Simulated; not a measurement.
## Run report: CH2AlLiTe, single-point calculation

- system: CH2AlLiTe
- method: RHF-CCSD(T), frozen core/def2-TZVPP

The geometry comes from this level: PBE0-D4/def2-TZVP.

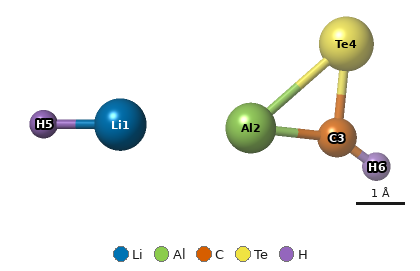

Figure 1. The input geometry (ball-and-stick view, seen at a tilt; atoms are numbered from 1 in the order of the input). Sticks mark near contacts. Bond lengths as drawn: Al–C 1.97 Å, Al–Te 2.77 Å, C–H 1.09 Å, C–Te 1.98 Å and H–Li 1.62 Å.

Results in brief:

| quantity | value |
| --- | --- |
| outcome | converged |
| total energy | −15132.0878 eV |
| mean-field energy | −15111.1560 eV |
| CCSD correlation | −20.1563 eV |
| (T) correction | −0.7755 eV |
| T1 diagnostic | 0.019 |
| SCF solution under orbital rotations | stable within restricted orbitals |
| hardware | 2 threads of Arm Neoverse N1, 23 GiB of memory available, shared host |
| wall time | 95 s (CPU time 3.1 min) |
| peak memory | 1.6 GiB |

The input:
```yaml
crystal:
  periodic: [false, false, false]
  atoms:
    - {symbol: Li, position_ang: [-1.129746, -3.562158, 0.952138]}
    - {symbol: Al, position_ang: [-0.233704, -0.961483, 0.259592]}
    - {symbol: C, position_ang: [0.630057, 0.701527, -0.334297]}
    - {symbol: Te, position_ang: [-0.970924, 1.107536, -1.433633]}
    - {symbol: H, position_ang: [-1.333653, -5.173399, 0.932802]}
    - {symbol: H, position_ang: [1.461455, 1.402866, -0.327130]}
basis:
  gaussian: {orbitals: def2-TZVPP}
correlation: {method: ccsd_t}
```

Command:
```bash
dft run in.yaml --threads 2 --pin off --events-out ev --progress --plain --max-ram 4352MiB
```

What the program printed:
```
Functional definition: HF
  name "HF"
  cite "Fock, Z. Phys. 61, 126 (1930) doi:10.1007/BF01340294"
  parent pbe
  exchange = exact_x
  correlation = 0
1226 factors; integrals over basis functions are off by at most 1.4e-3 eV
mean field evaluation 1: about -15109.2528 eV, gradient 2.2e1 eV
mean field evaluation 2: about -15109.4096 eV, gradient 2.2e1 eV
mean field evaluation 4: about -15111.0672 eV, gradient 4.2e0 eV
mean field evaluation 8: about -15111.1504 eV, gradient 5.9e-1 eV
mean field evaluation 16: about -15111.1560 eV, gradient 1.9e-6 eV
mean field evaluation 32: about -15111.1554 eV, gradient 3.6e-1 eV
mean field evaluation 64: about -15085.4336 eV, gradient 3.7e1 eV
mean field evaluation 96: about -15089.1080 eV, gradient 2.4e1 eV
mean field -15111.15603934 eV, -555.3247417362 hartree, gradient 2.1e-6 eV, S^2 0.000000; 1 other end points of the search recorded, 0 dependent functions left out; unrestricted orbitals would lower it
10 core orbitals not correlated: weight in the atoms' cores, before any rotation towards them, 1.000 or more for the frozen orbitals, at most 0.000 for the correlated occupied ones
reference -15111.15603934 eV, -555.3247417362 hartree; 14, 14 occupied and 146, 146 virtual orbitals, 1226 factors
second order -20.17854402 eV of doubles, -0.00000000 eV of singles
cycle   1  -19.32992483 eV  change    8.5e-1 eV  update   1.4e-1
cycle   2  -20.01860170 eV  change   -6.9e-1 eV  update   5.0e-2
cycle   3  -20.18814726 eV  change   -1.7e-1 eV  update   2.8e-2
cycle   4  -20.15307642 eV  change    3.5e-2 eV  update   9.1e-3
cycle   5  -20.15209328 eV  change    9.8e-4 eV  update   5.5e-3
cycle   6  -20.15751481 eV  change   -5.4e-3 eV  update   1.8e-3
cycle   7  -20.15690819 eV  change    6.1e-4 eV  update   8.3e-4
cycle   8  -20.15630997 eV  change    6.0e-4 eV  update   5.3e-4
cycle   9  -20.15629340 eV  change    1.7e-5 eV  update   1.7e-4
cycle  10  -20.15645114 eV  change   -1.6e-4 eV  update   6.8e-5
cycle  11  -20.15632565 eV  change    1.3e-4 eV  update   4.0e-5
cycle  12  -20.15634510 eV  change   -1.9e-5 eV  update   1.8e-5
```

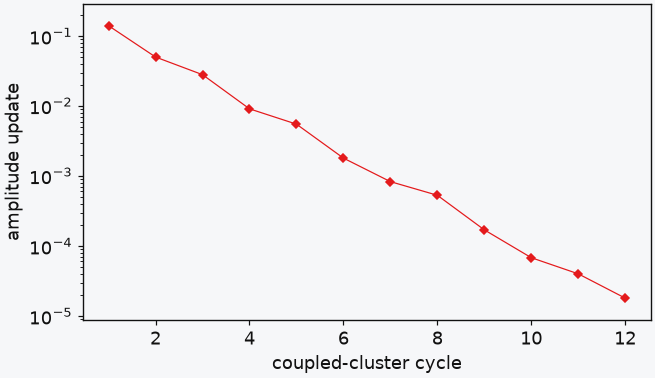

Figure 2. Convergence of the coupled-cluster equations: amplitude update against the coupled-cluster cycle. The residual falls at every step.

```
perturbative correction -0.77546418 eV, -0.0284977829 hartree
Total energy: -15132.08784862 eV, -556.0939715392 hartree
```
